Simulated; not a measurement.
# (HBe-mu-F)2 (Be2H2F2): one molecule under many settings

How do the results and run time of (HBe-mu-F)2 (Be2H2F2) respond when the settings are drawn wide?

The runs use an electronic-structure code, Gaussian basis; the settings change from run to run.

**1. The geometry**

The geometry comes from an earlier relaxation with PBE-D4 in a triple-zeta def2 set; it is a stationary point.

6 atoms, charge 0, spin multiplicity 1.

Atoms are counted from 1 here; the program's logs count them from 0.

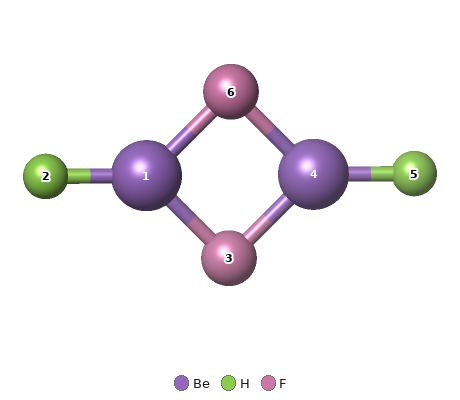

The geometry (beryllium purple, hydrogen green, fluorine pink); atoms are numbered from 1 in the order of the file.

**2. PBE0/cc-pVDZ**

Set apart from the defaults: D4 dispersion.

Contents of in.yaml:

```yaml
crystal:
  periodic: [false, false, false]
  atoms:
    - {symbol: Be, position_ang: [0.787996, 0.279269, -0.729261]}
    - {symbol: H, position_ang: [1.738317, 0.616762, -1.609367]}
    - {symbol: F, position_ang: [-0.497051, -0.636571, -0.780843]}
    - {symbol: Be, position_ang: [-0.787691, -0.279696, 0.729434]}
    - {symbol: H, position_ang: [-1.738449, -0.616617, 1.609289]}
    - {symbol: F, position_ang: [0.496868, 0.636854, 0.780758]}
basis:
  gaussian: {orbitals: cc-pVDZ}
hamiltonian: {xc: {name: PBE0}, dispersion: d4}
scf: {omitted_lower_state_checks: [starts]}
```

Started as:

```
$ dft run in.yaml --threads 4 --pin off --events-out ev --progress --plain --max-ram 3916MiB
```

Output:

```text
Functional definition: PBE0
  name "PBE0"
  cite "Adamo & Barone, J. Chem. Phys. 110, 6158 (1999) doi:10.1063/1.478522"
  cite "Perdew, Burke & Ernzerhof, Phys. Rev. Lett. 77, 3865 (1996) doi:10.1103/PhysRevLett.77.3865"
  parent pbe
  parameter a = 0.25
  parameter kappa = 0.804
  parameter beta = 0.06672455060314922
  exchange = (1 - a)*pbe_x(kappa = kappa, mu = beta*pi^2/3) + a*exact_x
  correlation = pbe_c(beta = beta)
these checks for a lower state are left out or cut short: starts
664 factors; their error is unknown
mean field evaluation 1: about -6265.5166 eV, gradient 3.3e1 eV
mean field evaluation 2: about -6264.3971 eV, gradient 4.5e1 eV
mean field evaluation 4: about -6267.2615 eV, gradient 2.0e-1 eV
mean field evaluation 8: about -6267.2538 eV, gradient 8.2e-2 eV
mean field -6267.25380176 eV, -230.3173291177 hartree, gradient 9.4e-6 eV, S^2 0.000000; 0 other end points of the search recorded, 0 dependent functions left out
reference -6267.25383849 eV, -230.3173304672 hartree; 14, 14 occupied and 52, 52 virtual orbitals, 664 factors
Total energy: -6267.31431481 eV, -230.3195529312 hartree
Checks for a lower state left out: starts
```

Wall time 0.35 s (4 threads of Arm Neoverse V2, shared host).

**3. r2SCAN/def2-TZVP**

Set apart from the defaults: atoms shaken by 0.03 Å, D4 dispersion.

Contents of in.yaml:

```yaml
crystal:
  periodic: [false, false, false]
  atoms:
    - {symbol: Be, position_ang: [0.767384, 0.244173, -0.740935]}
    - {symbol: H, position_ang: [1.728019, 0.584481, -1.563593]}
    - {symbol: F, position_ang: [-0.457252, -0.635690, -0.842563]}
    - {symbol: Be, position_ang: [-0.817702, -0.305368, 0.747371]}
    - {symbol: H, position_ang: [-1.674443, -0.633340, 1.617954]}
    - {symbol: F, position_ang: [0.500084, 0.630150, 0.810133]}
basis:
  gaussian: {orbitals: def2-TZVP}
hamiltonian: {xc: {name: r2SCAN}, dispersion: d4}
scf: {omitted_lower_state_checks: [starts]}
output: {forces: true}
```

Same command.

Output, cut to the lines that bear on the results:

```text
Functional definition: r2SCAN
  name "r2SCAN"
  cite "Furness, Kaplan, Ning, Perdew & Sun, J. Phys. Chem. Lett. 11, 8208 (2020) doi:10.1021/acs.jpclett.0c02405"
  cite "Furness, Kaplan, Ning, Perdew & Sun, J. Phys. Chem. Lett. 11, 9248 (2020) doi:10.1021/acs.jpclett.0c03077"
  parent r2scan
[...]
682 factors; their error is unknown
[...]
mean field -6273.16478234 eV, -230.5345536471 hartree, gradient 9.9e-6 eV, S^2 0.000000; 0 other end points of the search recorded, 0 dependent functions left out
[...]
reference -6273.16480100 eV, -230.5345543329 hartree; 14, 14 occupied and 98, 98 virtual orbitals, 682 factors
Total energy: -6273.18280437 eV, -230.5352159444 hartree
Atom 0 at     0.767384     0.244173    -0.740935 Å, force     0.188348     0.329635     0.624463 eV/Å
Atom 1 at     1.728019     0.584481    -1.563593 Å, force     0.282463     0.113473    -0.246700 eV/Å
Atom 2 at    -0.457252    -0.635690    -0.842563 Å, force    -0.557299    -0.007818     0.945990 eV/Å
Atom 3 at    -0.817702    -0.305368     0.747371 Å, force     1.680389     0.659914    -1.273299 eV/Å
Atom 4 at    -1.674443    -0.633340     1.617954 Å, force    -0.878252    -0.364297     0.686500 eV/Å
Atom 5 at     0.500084     0.630150     0.810133 Å, force    -0.715649    -0.730908    -0.736955 eV/Å
Dipole moment:    -0.119155    -0.044537     0.021816 e Å
Checks for a lower state left out: starts
```

Wall time 1.1 s (4 threads of Arm Neoverse V2, shared host).

Largest force 2.209 eV/Å, dipole 0.62 D.

**4. B2PLYP/cc-pVDZ**

Options: charge -1, multiplicity 2, high accuracy.

Contents of in.yaml:

```yaml
crystal:
  periodic: [false, false, false]
  atoms:
    - {symbol: Be, position_ang: [0.787996, 0.279269, -0.729261]}
    - {symbol: H, position_ang: [1.738317, 0.616762, -1.609367]}
    - {symbol: F, position_ang: [-0.497051, -0.636571, -0.780843]}
    - {symbol: Be, position_ang: [-0.787691, -0.279696, 0.729434]}
    - {symbol: H, position_ang: [-1.738449, -0.616617, 1.609289]}
    - {symbol: F, position_ang: [0.496868, 0.636854, 0.780758]}
basis:
  gaussian: {orbitals: cc-pVDZ}
total_charge: -1
magnetization: {spin_polarized: true, initial_magnetization: 1}
hamiltonian: {xc: {name: B2PLYP}}
accuracy: high
```

Launched as before.

Output, cut to the lines that bear on the results:

```text
Functional definition: B2PLYP
  name "B2PLYP"
  cite "Grimme, J. Chem. Phys. 124, 034108 (2006) doi:10.1063/1.2148954"
  cite "Becke, Phys. Rev. A 38, 3098 (1988) doi:10.1103/PhysRevA.38.3098"
  cite "Lee, Yang & Parr, Phys. Rev. B 37, 785 (1988) doi:10.1103/PhysRevB.37.785"
[...]
1428 factors; integrals over basis functions are off by at most 3.0e-9 eV
[...]
mean field -6263.32449153 eV, -230.1729296299 hartree, gradient 1.7e-8 eV, S^2 0.752601; 7 other end points of the search recorded, 0 dependent functions left out
2 core orbitals not correlated: weight in the atoms' cores, before any rotation towards them, 1.000 or more for the frozen orbitals, at most 0.000 for the correlated occupied ones
reference -6263.32451432 eV, -230.1729304673 hartree; 13, 12 occupied and 51, 52 virtual orbitals, 1428 factors
second order -15.90411980 eV of doubles, -0.00000000 eV of singles
Total energy: -6267.61862666 eV, -230.3307361854 hartree
```

Run time: 3.5 s. Hardware: 4 threads of Arm Neoverse V2, shared host.

⟨S²⟩ 0.753.

**5. HF/6-31++G****

Set apart from the defaults: atoms shaken by 0.03 Å, relativity set to scalar, the search for lower states set to off.

Contents of in.yaml:

```yaml
crystal:
  periodic: [false, false, false]
  atoms:
    - {symbol: Be, position_ang: [0.785975, 0.372226, -0.725714]}
    - {symbol: H, position_ang: [1.709318, 0.643047, -1.588426]}
    - {symbol: F, position_ang: [-0.497465, -0.621773, -0.758541]}
    - {symbol: Be, position_ang: [-0.753401, -0.287210, 0.752108]}
    - {symbol: H, position_ang: [-1.673980, -0.621226, 1.609807]}
    - {symbol: F, position_ang: [0.473717, 0.642168, 0.772067]}
basis:
  gaussian: {orbitals: "6-31++G**"}
hamiltonian: {xc: {name: HF}, pseudopotentials: {relativity: scalar}}
scf: {lower_state_search: off}
output: {forces: true}
```

Same command.

Output, cut to the lines that bear on the results:

```text
Functional definition: HF
  name "HF"
  cite "Fock, Z. Phys. 61, 126 (1930) doi:10.1007/BF01340294"
  parent pbe
[...]
732 factors; integrals over basis functions are off by at most 1.0e-3 eV
[...]
mean field -6249.94386800 eV, -229.6812007851 hartree, gradient 2.7e-6 eV, S^2 0.000000; 0 other end points of the search recorded, 0 dependent functions left out
[...]
reference -6249.94386800 eV, -229.6812007851 hartree; 14, 14 occupied and 74, 74 virtual orbitals, 732 factors
Total energy: -6249.94386800 eV, -229.6812007851 hartree
Relativity: scalar
Atom 0 at     0.785975     0.372226    -0.725714 Å, force    -0.947195    -0.806434     0.406129 eV/Å
Atom 1 at     1.709318     0.643047    -1.588426 Å, force     0.455243     0.258823    -0.415659 eV/Å
Atom 2 at    -0.497465    -0.621773    -0.758541 Å, force     0.458975     0.489558     0.196432 eV/Å
Atom 3 at    -0.753401    -0.287210     0.752108 Å, force     0.040822    -0.137576    -0.618223 eV/Å
Atom 4 at    -1.673980    -0.621226     1.609807 Å, force    -0.335102    -0.139702     0.382294 eV/Å
Atom 5 at     0.473717     0.642168     0.772067 Å, force     0.327257     0.335330     0.049028 eV/Å
Dipole moment:     0.052502     0.076569     0.004124 e Å
Checks for a lower state left out: stability, starts, cluster_reference, orbital_swaps, neighbouring_geometries, increment
```

It took 0.25 s on 4 threads of Arm Neoverse V2, shared host.

Largest force 1.309 eV/Å, dipole 0.45 D.

**6. The runs in one table**

```tsv
level	charge	multiplicity	geometry	functions	energy (eV)	time
PBE0/cc-pVDZ	0	1	relaxed	66	-6267.314	0.35 s
r2SCAN/def2-TZVP	0	1	shaken	112	-6273.183	1.1 s
B2PLYP/cc-pVDZ	-1	2	relaxed	66	-6267.619	3.5 s
HF/6-31++G**	0	1	shaken	88	-6249.944	0.25 s
```

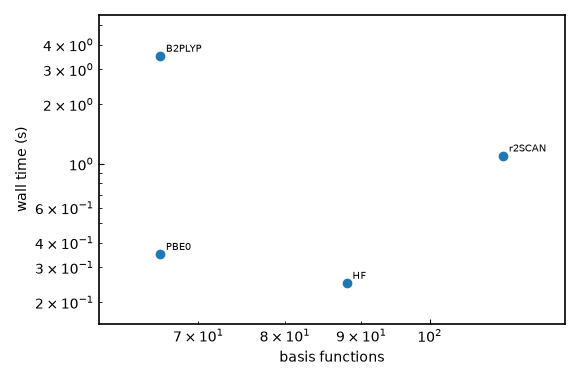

Wall time against the number of basis functions (shared host).

**7. Outcome**

| quantity | value |
| --- | --- |
| runs | 4 |
| quickest | HF/6-31++G**, 0.25 s |
| slowest | B2PLYP/cc-pVDZ, 3.5 s |

In words: The runs differ in state or geometry as well as level, so their energies can't be set against each other. Run time spans a factor of 14, from HF/6-31++G** to B2PLYP/cc-pVDZ. The jobs differ in tasks and options as well as level.
